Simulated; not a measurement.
The site moment computed for GdSi2Ru2, space group I4/mmm.

Method: PBEsol with U = 6 eV on Gd f; plane-wave spin-polarised DFT, collinear, default PAW files, self-consistent single point. Settings: cutoff 420 eV, 12×12×6 k-mesh, Fermi-Dirac occupations, smearing width 0.05 eV, initial order antiferro q=(0,0,1/2) +-, supercell matrix ([1, 0, 0], [0, 1, 0], [0, 0, 2]), start orbitals atoms, PAW set soft 2, starting moments 7 -7 0 0 0 0 0 0 0 0 μB. The program's warnings: filled band counts differ across k points and other magnetic order. Functional: PBEsol with U = 6 eV on Gd f. The state is antiferromagnetic and need not be the lowest. The cell is a computed entry of a database, at its computed volume; whether it is the phase that this substance takes at low temperature was not checked, so the results belong to this structure alone. The 4f shell is half filled, so it carries no orbital moment to first order.

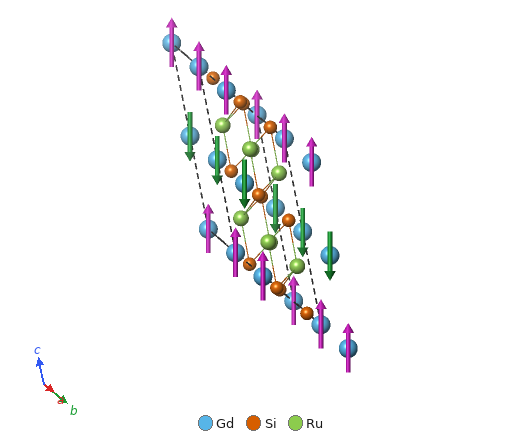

Site moment as arrows, the longest 7.08 μB. Up and down stand for the sign. Arrows give size and sign along the axis of quantisation, drawn up and down the page. The two directions have two colours. 2×1×1 cells are drawn. Some periodic images of atoms are drawn too.

In doubt: warnings of the run leave room for a lower electronic state, so energies may not be the lowest and differences between runs may mislead.

Q: What are the main numbers here, and why do they look so?

By Hund's rule a half-filled 4f shell holds seven parallel spins, so Gd carries about 7 μB. Opposed moments of equal size cancel, so the cell has no net moment. Symmetry leaves 3 kinds of site among the 10 atoms, and equivalent atoms carry values of equal size. Of the site moment by atom, the largest in size is 7.08 μB, on Gd1.

Site moment by atom:

| atom | site moment (μB) |
| --- | --- |
| Gd1 | 7.08 |
| Gd2 | -7.08 |
| Si3 | 0.00 |
| Si4 | 0.00 |
| Si5 | 0.00 |
| Si6 | 0.00 |
| Ru7 | 0.00 |
| Ru8 | 0.00 |
| Ru9 | 0.00 |
| Ru10 | 0.00 |

Measured cost: 36 s on 8 threads of Arm Neoverse V2, shared host (SCF, PBEsol+U, spin-polarised, GdSi2Ru2, 10 atoms, k-mesh 12×12×6, cutoff 420 eV).

[Hosts, paths, dates, database ids (printed as entryN), source tags and the programs' standing remarks are cut or masked in the printed files.]

[Where a cell is said to come from a database of computed structures, the database is the Materials Project.]
